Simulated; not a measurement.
**AlClH₅NSi: Born-Oppenheimer dynamics**

Aim: follow AlClH₅NSi for 20 steps with a Langevin thermostat (1000 K) and see how far bonds stretch and how energy moves between motion and potential.

The runs use an electronic-structure code, Gaussian basis; revPBE/def2-SVP.

**1. Structure used throughout**

The structure was relaxed beforehand with PBE0-D4 in a triple-zeta def2 set.

SMILES `[SiH3][NH][AlH][Cl]`, 9 atoms, charge 0, spin multiplicity 1.

Atoms are counted from 1 here; the program's logs count them from 0.

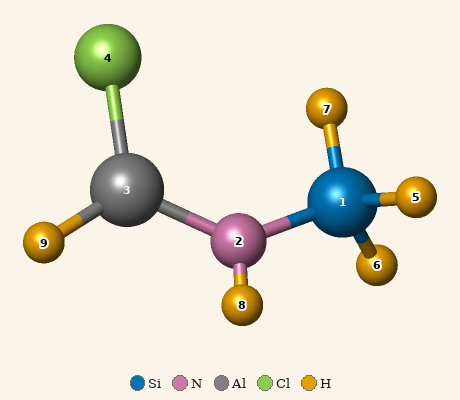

The geometry (silicon blue, nitrogen pink, aluminium grey, chlorine green, hydrogen amber); atoms are numbered from 1 in the order of the file.

**2. Dynamics**

Input file in.yaml:

```yaml
crystal:
  periodic: [false, false, false]
  atoms:
    - {symbol: Si, position_ang: [-0.159316, 0.779592, -1.179306]}
    - {symbol: N, position_ang: [-0.206874, -0.613268, -0.151885]}
    - {symbol: Al, position_ang: [0.277014, -0.858869, 1.533774]}
    - {symbol: Cl, position_ang: [1.071887, 0.755942, 2.601440]}
    - {symbol: H, position_ang: [0.683651, 0.539398, -2.383314]}
    - {symbol: H, position_ang: [-1.519850, 1.149380, -1.659031]}
    - {symbol: H, position_ang: [0.408738, 1.904100, -0.398075]}
    - {symbol: H, position_ang: [-0.582070, -1.440447, -0.601164]}
    - {symbol: H, position_ang: [0.115419, -2.262027, 2.220462]}
basis:
  gaussian: {orbitals: def2-SVP}
hamiltonian: {xc: {name: revPBE}}
md: {timestep: 1 fs, n_steps: 20, ensemble: nvt_langevin, temperature: 1000, initial_velocities: maxwell_boltzmann, friction: 0.01, seed: 118}
```

Launch:

```
dft run in.yaml --threads 2 --pin off --events-out ev --progress --plain --max-ram 4352MiB
```

What it wrote:

```text
Functional definition: revPBE
  name "revPBE"
  cite "Zhang & Yang, Phys. Rev. Lett. 80, 890 (1998) doi:10.1103/PhysRevLett.80.890"
  cite "Perdew, Burke & Ernzerhof, Phys. Rev. Lett. 77, 3865 (1996) doi:10.1103/PhysRevLett.77.3865"
  parameter kappa = 1.245
  parameter beta = 0.06672455060314922
  exchange = pbe_x(kappa = kappa, mu = beta*pi^2/3)
  correlation = pbe_c(beta = beta)
1046 factors; their error is unknown
mean field evaluation 1: about -28547.1872 eV, gradient 6.5e1 eV
mean field evaluation 2: about -28501.1669 eV, gradient 1.3e2 eV
mean field evaluation 4: about -28555.9466 eV, gradient 8.3e0 eV
mean field evaluation 8: about -28556.1419 eV, gradient 1.3e-1 eV
mean field evaluation 16: about -28556.0710 eV, gradient 9.6e-5 eV
mean field -28556.07096265 eV, -1049.4162518773 hartree, gradient 2.1e-5 eV, S^2 0.000000; 0 other end points of the search recorded, 0 dependent functions left out
the calculation of the forces begins
reference -28556.07101377 eV, -1049.4162537561 hartree; 28, 28 occupied and 65, 65 virtual orbitals, 1046 factors
md step     0: t =     0.00 fs  T =   888.9 K  F+E_penalty+E_count = -28556.07096265 eV  E_kin = 1.034080 eV  (27 SCF iters)
these checks for a lower state are left out or cut short: starts, cluster_reference, orbital_swaps, neighbouring_geometries, increment
1046 factors; their error is unknown
mean field -28555.98425308 eV, -1049.4130653595 hartree, gradient 2.6e-5 eV, S^2 0.000000; 0 other end points of the search recorded, 0 dependent functions left out
the calculation of the forces begins
reference -28555.98430452 eV, -1049.4130672498 hartree; 28, 28 occupied and 65, 65 virtual orbitals, 1046 factors
md step     1: t =     1.00 fs  T =   831.4 K  F+E_penalty+E_count = -28555.98425308 eV  E_kin = 0.967184 eV  (28 SCF iters)
these checks for a lower state are left out or cut short: starts, cluster_reference, orbital_swaps, neighbouring_geometries, increment
1046 factors; their error is unknown
mean field evaluation 32: about -28555.7520 eV, gradient 5.9e-6 eV
mean field -28555.75198262 eV, -1049.4045295776 hartree, gradient 5.9e-6 eV, S^2 0.000000; 0 other end points of the search recorded, 0 dependent functions left out
the calculation of the forces begins
reference -28555.75203430 eV, -1049.4045314765 hartree; 28, 28 occupied and 65, 65 virtual orbitals, 1046 factors
md step     2: t =     2.00 fs  T =   637.6 K  F+E_penalty+E_count = -28555.75198262 eV  E_kin = 0.741716 eV  (28 SCF iters)
these checks for a lower state are left out or cut short: starts, cluster_reference, orbital_swaps, neighbouring_geometries, increment
1046 factors; their error is unknown
mean field -28555.60094234 eV, -1049.3989789494 hartree, gradient 5.3e-6 eV, S^2 0.000000; 0 other end points of the search recorded, 0 dependent functions left out
the calculation of the forces begins
reference -28555.60099413 eV, -1049.3989808528 hartree; 28, 28 occupied and 65, 65 virtual orbitals, 1046 factors
md step     3: t =     3.00 fs  T =   421.4 K  F+E_penalty+E_count = -28555.60094234 eV  E_kin = 0.490254 eV  (29 SCF iters)
these checks for a lower state are left out or cut short: starts, cluster_reference, orbital_swaps, neighbouring_geometries, increment
1046 factors; their error is unknown
mean field -28555.65169784 eV, -1049.4008441798 hartree, gradient 5.8e-6 eV, S^2 0.000000; 0 other end points of the search recorded, 0 dependent functions left out
the calculation of the forces begins
reference -28555.65174974 eV, -1049.4008460871 hartree; 28, 28 occupied and 65, 65 virtual orbitals, 1046 factors
md step     4: t =     4.00 fs  T =   472.4 K  F+E_penalty+E_count = -28555.65169784 eV  E_kin = 0.549507 eV  (29 SCF iters)
these checks for a lower state are left out or cut short: starts, cluster_reference, orbital_swaps, neighbouring_geometries, increment
1046 factors; their error is unknown
mean field -28555.77598689 eV, -1049.4054117181 hartree, gradient 2.6e-5 eV, S^2 0.000000; 0 other end points of the search recorded, 0 dependent functions left out
the calculation of the forces begins
reference -28555.77603878 eV, -1049.4054136248 hartree; 28, 28 occupied and 65, 65 virtual orbitals, 1046 factors
md step     5: t =     5.00 fs  T =   549.5 K  F+E_penalty+E_count = -28555.77598689 eV  E_kin = 0.639215 eV  (28 SCF iters)
these checks for a lower state are left out or cut short: starts, cluster_reference, orbital_swaps, neighbouring_geometries, increment
1046 factors; their error is unknown
mean field -28555.74743931 eV, -1049.4043626138 hartree, gradient 2.4e-5 eV, S^2 0.000000; 0 other end points of the search recorded, 0 dependent functions left out
the calculation of the forces begins
reference -28555.74749103 eV, -1049.4043645146 hartree; 28, 28 occupied and 65, 65 virtual orbitals, 1046 factors
md step     6: t =     6.00 fs  T =   529.4 K  F+E_penalty+E_count = -28555.74743931 eV  E_kin = 0.615920 eV  (28 SCF iters)
these checks for a lower state are left out or cut short: starts, cluster_reference, orbital_swaps, neighbouring_geometries, increment
1046 factors; their error is unknown
mean field evaluation 64: about -28555.6146 eV, gradient 3.8e-5 eV
mean field -28555.61462402 eV, -1049.3994817419 hartree, gradient 2.2e-5 eV, S^2 0.000000; 0 other end points of the search recorded, 0 dependent functions left out
the calculation of the forces begins
reference -28555.61467569 eV, -1049.3994836406 hartree; 28, 28 occupied and 65, 65 virtual orbitals, 1046 factors
md step     7: t =     7.00 fs  T =   454.4 K  F+E_penalty+E_count = -28555.61462402 eV  E_kin = 0.528641 eV  (28 SCF iters)
these checks for a lower state are left out or cut short: starts, cluster_reference, orbital_swaps, neighbouring_geometries, increment
1046 factors; their error is unknown
mean field -28555.65237743 eV, -1049.4008691543 hartree, gradient 2.2e-5 eV, S^2 0.000000; 0 other end points of the search recorded, 0 dependent functions left out
the calculation of the forces begins
reference -28555.65242928 eV, -1049.4008710598 hartree; 28, 28 occupied and 65, 65 virtual orbitals, 1046 factors
md step     8: t =     8.00 fs  T =   458.6 K  F+E_penalty+E_count = -28555.65237743 eV  E_kin = 0.533507 eV  (28 SCF iters)
these checks for a lower state are left out or cut short: starts, cluster_reference, orbital_swaps, neighbouring_geometries, increment
1046 factors; their error is unknown
mean field -28555.74070129 eV, -1049.4041149963 hartree, gradient 2.4e-5 eV, S^2 0.000000; 0 other end points of the search recorded, 0 dependent functions left out
the calculation of the forces begins
reference -28555.74075343 eV, -1049.4041169124 hartree; 28, 28 occupied and 65, 65 virtual orbitals, 1046 factors
md step     9: t =     9.00 fs  T =   493.4 K  F+E_penalty+E_count = -28555.74070129 eV  E_kin = 0.573966 eV  (28 SCF iters)
these checks for a lower state are left out or cut short: starts, cluster_reference, orbital_swaps, neighbouring_geometries, increment
1046 factors; their error is unknown
mean field -28555.67408135 eV, -1049.4016667587 hartree, gradient 6.1e-6 eV, S^2 0.000000; 0 other end points of the search recorded, 0 dependent functions left out
the calculation of the forces begins
reference -28555.67413368 eV, -1049.4016686817 hartree; 28, 28 occupied and 65, 65 virtual orbitals, 1046 factors
md step    10: t =    10.00 fs  T =   472.6 K  F+E_penalty+E_count = -28555.67408135 eV  E_kin = 0.549785 eV  (29 SCF iters)
these checks for a lower state are left out or cut short: starts, cluster_reference, orbital_swaps, neighbouring_geometries, increment
1046 factors; their error is unknown
mean field -28555.52005775 eV, -1049.3960064957 hartree, gradient 6.3e-6 eV, S^2 0.000000; 0 other end points of the search recorded, 0 dependent functions left out
the calculation of the forces begins
reference -28555.52011011 eV, -1049.3960084197 hartree; 28, 28 occupied and 65, 65 virtual orbitals, 1046 factors
md step    11: t =    11.00 fs  T =   387.8 K  F+E_penalty+E_count = -28555.52005775 eV  E_kin = 0.451198 eV  (30 SCF iters)
these checks for a lower state are left out or cut short: starts, cluster_reference, orbital_swaps, neighbouring_geometries, increment
1046 factors; their error is unknown
mean field evaluation 96: about -28555.4682 eV, gradient 1.8e0 eV
mean field -28555.40458215 eV, -1049.3917628456 hartree, gradient 6.3e-6 eV, S^2 0.000000; 0 other end points of the search recorded, 0 dependent functions left out
the calculation of the forces begins
reference -28555.40463438 eV, -1049.3917647650 hartree; 28, 28 occupied and 65, 65 virtual orbitals, 1046 factors
md step    12: t =    12.00 fs  T =   380.0 K  F+E_penalty+E_count = -28555.40458215 eV  E_kin = 0.442034 eV  (30 SCF iters)
these checks for a lower state are left out or cut short: starts, cluster_reference, orbital_swaps, neighbouring_geometries, increment
1046 factors; their error is unknown
mean field -28555.40945853 eV, -1049.3919420491 hartree, gradient 6.2e-6 eV, S^2 0.000000; 0 other end points of the search recorded, 0 dependent functions left out
the calculation of the forces begins
reference -28555.40951059 eV, -1049.3919439625 hartree; 28, 28 occupied and 65, 65 virtual orbitals, 1046 factors
md step    13: t =    13.00 fs  T =   331.7 K  F+E_penalty+E_count = -28555.40945853 eV  E_kin = 0.385935 eV  (30 SCF iters)
these checks for a lower state are left out or cut short: starts, cluster_reference, orbital_swaps, neighbouring_geometries, increment
1046 factors; their error is unknown
mean field -28555.54443842 eV, -1049.3969024686 hartree, gradient 6.4e-6 eV, S^2 0.000000; 0 other end points of the search recorded, 0 dependent functions left out
the calculation of the forces begins
reference -28555.54449031 eV, -1049.3969043758 hartree; 28, 28 occupied and 65, 65 virtual orbitals, 1046 factors
md step    14: t =    14.00 fs  T =   466.9 K  F+E_penalty+E_count = -28555.54443842 eV  E_kin = 0.543207 eV  (29 SCF iters)
these checks for a lower state are left out or cut short: starts, cluster_reference, orbital_swaps, neighbouring_geometries, increment
1046 factors; their error is unknown
mean field -28555.68360398 eV, -1049.4020167088 hartree, gradient 2.7e-5 eV, S^2 0.000000; 0 other end points of the search recorded, 0 dependent functions left out
the calculation of the forces begins
reference -28555.68365564 eV, -1049.4020186071 hartree; 28, 28 occupied and 65, 65 virtual orbitals, 1046 factors
md step    15: t =    15.00 fs  T =   597.5 K  F+E_penalty+E_count = -28555.68360398 eV  E_kin = 0.695073 eV  (27 SCF iters)
these checks for a lower state are left out or cut short: starts, cluster_reference, orbital_swaps, neighbouring_geometries, increment
1046 factors; their error is unknown
mean field evaluation 128: about -28555.6538 eV, gradient 6.5e-4 eV
mean field -28555.65377905 eV, -1049.4009206629 hartree, gradient 2.5e-5 eV, S^2 0.000000; 0 other end points of the search recorded, 0 dependent functions left out
the calculation of the forces begins
reference -28555.65383044 eV, -1049.4009225512 hartree; 28, 28 occupied and 65, 65 virtual orbitals, 1046 factors
md step    16: t =    16.00 fs  T =   628.8 K  F+E_penalty+E_count = -28555.65377905 eV  E_kin = 0.731534 eV  (28 SCF iters)
these checks for a lower state are left out or cut short: starts, cluster_reference, orbital_swaps, neighbouring_geometries, increment
1046 factors; their error is unknown
mean field -28555.47661591 eV, -1049.3944100374 hartree, gradient 2.3e-5 eV, S^2 0.000000; 0 other end points of the search recorded, 0 dependent functions left out
the calculation of the forces begins
reference -28555.47666711 eV, -1049.3944119190 hartree; 28, 28 occupied and 65, 65 virtual orbitals, 1046 factors
md step    17: t =    17.00 fs  T =   564.6 K  F+E_penalty+E_count = -28555.47661591 eV  E_kin = 0.656833 eV  (28 SCF iters)
these checks for a lower state are left out or cut short: starts, cluster_reference, orbital_swaps, neighbouring_geometries, increment
1046 factors; their error is unknown
mean field -28555.46920409 eV, -1049.3941376582 hartree, gradient 2.3e-5 eV, S^2 0.000000; 0 other end points of the search recorded, 0 dependent functions left out
the calculation of the forces begins
reference -28555.46925538 eV, -1049.3941395429 hartree; 28, 28 occupied and 65, 65 virtual orbitals, 1046 factors
1046 factors; their error is unknown
mean field evaluation 160: about -28555.4692 eV, gradient 2.2e-3 eV
mean field -28555.46920409 eV, -1049.3941376582 hartree, gradient 2.2e-5 eV, S^2 0.000000; 1 other end points of the search recorded, 0 dependent functions left out
the calculation of the forces begins
reference -28555.46925538 eV, -1049.3941395429 hartree; 28, 28 occupied and 65, 65 virtual orbitals, 1046 factors
md step    18: t =    18.00 fs  T =   595.0 K  F+E_penalty+E_count = -28555.46920409 eV  E_kin = 0.692212 eV  (27 SCF iters)
these checks for a lower state are left out or cut short: starts, cluster_reference, orbital_swaps, neighbouring_geometries, increment
1046 factors; their error is unknown
mean field -28555.53965801 eV, -1049.3967267919 hartree, gradient 2.6e-5 eV, S^2 0.000000; 0 other end points of the search recorded, 0 dependent functions left out
the calculation of the forces begins
reference -28555.53970960 eV, -1049.3967286876 hartree; 28, 28 occupied and 65, 65 virtual orbitals, 1046 factors
md step    19: t =    19.00 fs  T =   627.2 K  F+E_penalty+E_count = -28555.53965801 eV  E_kin = 0.729602 eV  (28 SCF iters)
these checks for a lower state are left out or cut short: starts, cluster_reference, orbital_swaps, neighbouring_geometries, increment
1046 factors; their error is unknown
mean field -28555.45228937 eV, -1049.3935160535 hartree, gradient 6.6e-6 eV, S^2 0.000000; 0 other end points of the search recorded, 0 dependent functions left out
the calculation of the forces begins
reference -28555.45234117 eV, -1049.3935179571 hartree; 28, 28 occupied and 65, 65 virtual orbitals, 1046 factors
1046 factors; their error is unknown
mean field evaluation 192: about -28555.4523 eV, gradient 1.3e-2 eV
mean field -28555.45228937 eV, -1049.3935160535 hartree, gradient 8.0e-6 eV, S^2 0.000000; 1 other end points of the search recorded, 0 dependent functions left out
the calculation of the forces begins
reference -28555.45234117 eV, -1049.3935179571 hartree; 28, 28 occupied and 65, 65 virtual orbitals, 1046 factors
md step    20: t =    20.00 fs  T =   563.5 K  F+E_penalty+E_count = -28555.45228937 eV  E_kin = 0.655528 eV  (28 SCF iters)
Total energy: -28555.45234117 eV, -1049.3935179571 hartree
Atom 0 at    -0.166620     0.805967    -1.139102 Å, force     2.255111    -0.356924     2.383433 eV/Å
Atom 1 at    -0.161531    -0.788512    -0.189483 Å, force    -0.693962     0.239339    -1.200690 eV/Å
Atom 2 at     0.218169    -0.843212     1.595191 Å, force     0.406348    -0.953444    -0.215422 eV/Å
Atom 3 at     1.120361     0.741412     2.653043 Å, force     0.036160     0.563680     0.020752 eV/Å
Atom 4 at     0.884451     1.026356    -2.285745 Å, force    -0.462835    -0.251169     0.834866 eV/Å
Atom 5 at    -1.436013     0.862157    -1.706461 Å, force    -2.205957     0.318504    -1.153594 eV/Å
Atom 6 at    -0.035620     1.865580     0.059613 Å, force     0.041682    -0.682479    -1.329718 eV/Å
Atom 7 at    -0.712227    -1.542499    -0.726351 Å, force     1.055427     1.067250     1.093350 eV/Å
Atom 8 at     0.386739    -2.149634     2.536637 Å, force    -0.431973     0.055243    -0.432978 eV/Å
Dipole moment:    -0.352383    -0.188890    -0.399217 e Å
```

Run time: 40 s. Hardware: 2 threads of Arm Neoverse V1, shared host.

**3. The trajectory**

Step by step, with energies from the first frame:

| time (fs) | T (K) | potential (meV) | Si1–H6 (Å) |
| --- | --- | --- | --- |
| 0.0 | 889 | 0.0 | 1.489 |
| 1.0 | 831 | 86.7 | 1.434 |
| 2.0 | 638 | 319.0 | 1.392 |
| 3.0 | 421 | 470.0 | 1.376 |
| 4.0 | 472 | 419.3 | 1.389 |
| 5.0 | 549 | 295.0 | 1.422 |
| 6.0 | 529 | 323.5 | 1.466 |
| 7.0 | 454 | 456.3 | 1.518 |
| 8.0 | 459 | 418.6 | 1.573 |
| 9.0 | 493 | 330.3 | 1.621 |
| 10.0 | 473 | 396.9 | 1.654 |
| 11.0 | 388 | 550.9 | 1.666 |
| 12.0 | 380 | 666.4 | 1.660 |
| 13.0 | 332 | 661.5 | 1.641 |
| 14.0 | 467 | 526.5 | 1.607 |
| 15.0 | 597 | 387.4 | 1.560 |
| 16.0 | 629 | 417.2 | 1.508 |
| 17.0 | 565 | 594.3 | 1.460 |
| 18.0 | 595 | 601.8 | 1.419 |
| 19.0 | 627 | 531.3 | 1.395 |
| 20.0 | 563 | 618.7 | 1.392 |

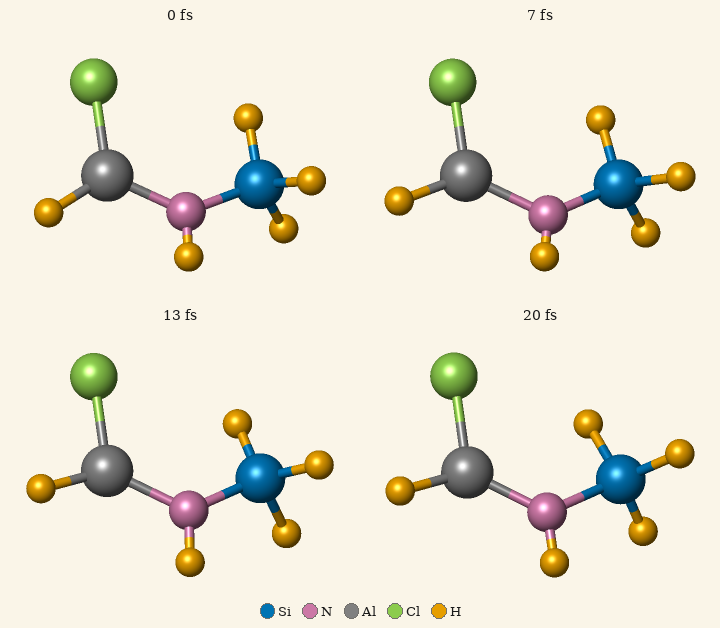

Four frames; sticks are those of the first frame.

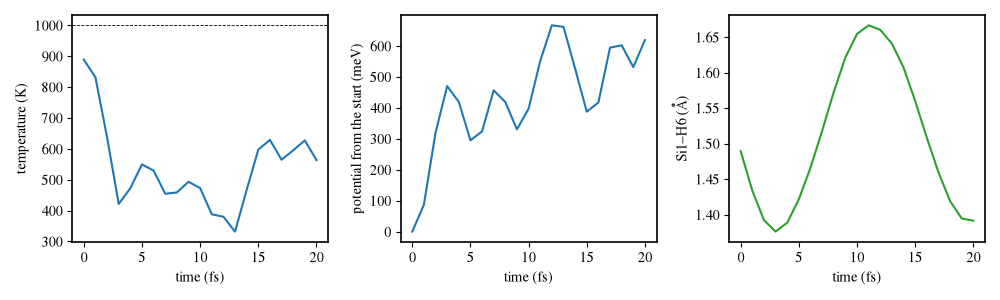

Temperature (the set value dashed), potential energy and the bond that swings most.

Positions (Å) and forces (eV/Å) at 20.0 fs:

```xyz
9

Si   -0.167    0.806   -1.139    2.255   -0.357    2.383
N    -0.162   -0.789   -0.189   -0.694    0.239   -1.201
Al    0.218   -0.843    1.595    0.406   -0.953   -0.215
Cl    1.120    0.741    2.653    0.036    0.564    0.021
H     0.884    1.026   -2.286   -0.463   -0.251    0.835
H    -1.436    0.862   -1.706   -2.206    0.319   -1.154
H    -0.036    1.866    0.060    0.042   -0.682   -1.330
H    -0.712   -1.542   -0.726    1.055    1.067    1.093
H     0.387   -2.150    2.537   -0.432    0.055   -0.433
```

**4. Outcome**

| quantity | value |
| --- | --- |
| length | 20 steps of 1.0 fs |
| temperature, first and last frame | 889, 563 K |
| temperature, second half | mean 511 K, from 332 to 629 K |
| swing of the potential | 666 meV |
| range of Si1–H6 | 1.376 to 1.666 Å |

In words: From 889 K at the start the temperature swings between 332 and 889 K: with 9 atoms it has no steady value yet; starting near a minimum, about half of the kinetic energy flows into the potential. The first value differs from the one set because the log counts other degrees of freedom than the draw of velocities did. Si1–H6 swings most, by 0.29 Å; no bond breaks. A run of 20 fs gives no averages.
